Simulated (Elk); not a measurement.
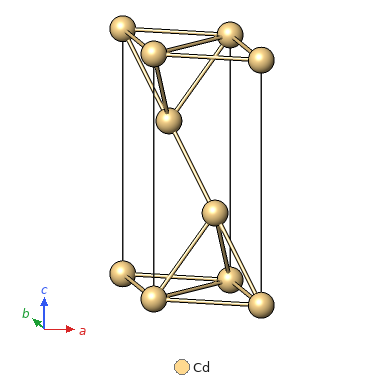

System: Cd, space group R-3m (No. 166). The picture shows the conventional cell.

Input file:
```
tasks
  0
  33
  43
  53

xctype
  20

rgkmax
  10.0

gmaxvr
  20.0

lmaxapw
  10

lmaxo
  8

nrmtscf
  1.5

nxlo
  2

lorbcnd
  .true.

nempty
  8

epspot
  1e-06

epsengy
  1e-05

maxscl
  120

stype
  3

swidth
  0.001837466

tforce
  .true.

plot3d
  0 0 0
  1 0 0
  0 1 0
  0 0 1
  16 16 16

tshift
  .false.

sppath
  './'

avec
  3.03873469675 1.75441429520 4.62848240539
  -3.03873469675 1.75441429520 4.62848240539
  0.00000000000 -3.50882859039 4.62848240539

atoms
  1
  'Cd.in'
  1
  0.0000000000 0.0000000000 0.0000000000   0.000 0.000 0.000

ngridk
  10 10 10
```

Command:
```bash
OMP_NUM_THREADS=4 elk
```

Calculation (Elk 11.2.3 (patched build)): all-electron LAPW DFT, no spin polarisation; energies at scaled volumes of the given cell, shape and fractions fixed, counted from the fit's minimum, third-order Birch-Murnaghan fit. Level: PBE.

k mesh 10×10×10; occupations Fermi–Dirac; smearing width 0.05 eV; potentials APW+lo converged; program settings rgkmax 10.

What does the calculation give for the energy against volume? The volume takes the values 20.62, 21.06, 21.50, 21.94, 22.38, 22.82, 23.26 Å³/atom.

A third-order Birch–Murnaghan fit gives V0 = 22.89 Å³/atom, B0 = 42.6 GPa and B′ = 5.5. The energy is 37.52 meV/atom at volume 20.62 Å³/atom and 0.73 meV/atom at 23.26 Å³/atom; the lowest computed point is at volume 22.82 Å³/atom (0.05 meV/atom), in a single well.

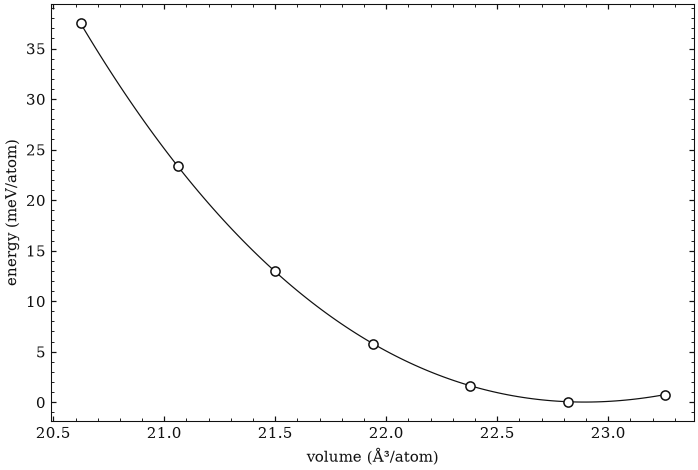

Caveats: shape and atomic fractions are frozen while scaling, which makes layered, chain and framework solids too stiff.

The PBE single point behind this took 1.7 min on 4 threads of Arm Neoverse V2. The host was shared with other jobs, which can slow a run.
